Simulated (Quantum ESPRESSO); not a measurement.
The Cl K edge of atom 3 in ZrCl (P-3m1), with 3 Zr at 2.64 Å (pyramidal, site symmetry 3m), was computed in 2 ways: excited-electron core hole (neutral cell) and no core hole. Program and functional: Quantum ESPRESSO XSpectra, PBEsol, Lorentzian half width 0.32 eV up to 4 eV, rising linearly to 2.5 eV at 25 eV; cells of 4 and 12 atoms (the run without a hole in the smaller).

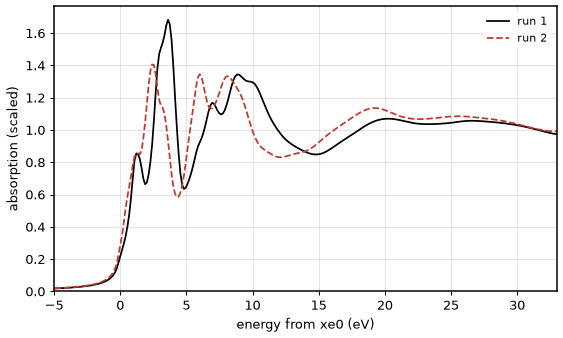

Each run is counted from its own lowest empty level or Fermi level and scaled to a mean of 1 over its first 20 eV.

Q: Which run is which?

Run 1: no core hole (area from −2 to 6 eV 5.6, main maxima 1.2 eV (0.85), 3.6 eV (1.68), 7.0 eV (1.17), 9.0 eV (1.34) and 20.3 eV (1.07)). Run 2: excited-electron core hole (neutral cell) (area from −2 to 6 eV 5.7, main maxima 2.4 eV (1.41), 6.0 eV (1.35), 8.2 eV (1.33) and 19.2 eV (1.14)). With each curve scaled to its own mean, the area from −2 to 6 eV with the hole is 5.7 against 5.6, and the centre of weight from −1 to 20 eV moves by +0.1 eV (first and strongest maxima below 20 eV: 1.2 eV (0.85), 3.6 eV (1.68), 7.0 eV (1.17) and 9.0 eV (1.34) without the hole, 2.4 eV (1.41), 6.0 eV (1.35) and 8.2 eV (1.33) with it); the shape changes all the same, by 22 % r.m.s.

Wall times in the study that this comes from, which may hold more runs than are used here (PBEsol, ZrCl, cutoff 51 Ry), on shared hosts:

| program | run | atoms | k-mesh | core hole | hardware | wall time |
| --- | --- | --- | --- | --- | --- | --- |
| Quantum ESPRESSO's pw.x | SCF | 4 | 9×9×3 | – | 4 MPI ranks of AMD EPYC 7571 | 40 s |
| Quantum ESPRESSO's xspectra.x | a stored spectrum broadened anew | 4 | 10×10×3 | – | 1 thread of AMD EPYC 7571 | 14 s |
| Quantum ESPRESSO's pw.x | SCF | 12 | 5×5×3 | XCH | 4 MPI ranks of AMD EPYC 7571 | 2.9 min |
| Quantum ESPRESSO's xspectra.x | a stored spectrum broadened anew | 12 | 6×6×3 | XCH | 1 thread of AMD EPYC 7571 | 5.9 s |

Each time is that of one step. Some steps read the files of earlier runs, which need not all be listed here.

[Hosts, paths, dates, database ids (printed as entryN), source tags and the programs' standing remarks are cut or masked in the printed files.]

[Lists of maxima count a maximum above −3 eV only where it reaches 4 % of the highest in the window and stands out from its surroundings by 2 % of it (1.5 % where it reaches 55 %); shoulders and weaker maxima are passed over, and of the rest the first, up to two pre-edge ones and the few strongest are named.]

[This study's Quantum ESPRESSO runs used version 7.5.]
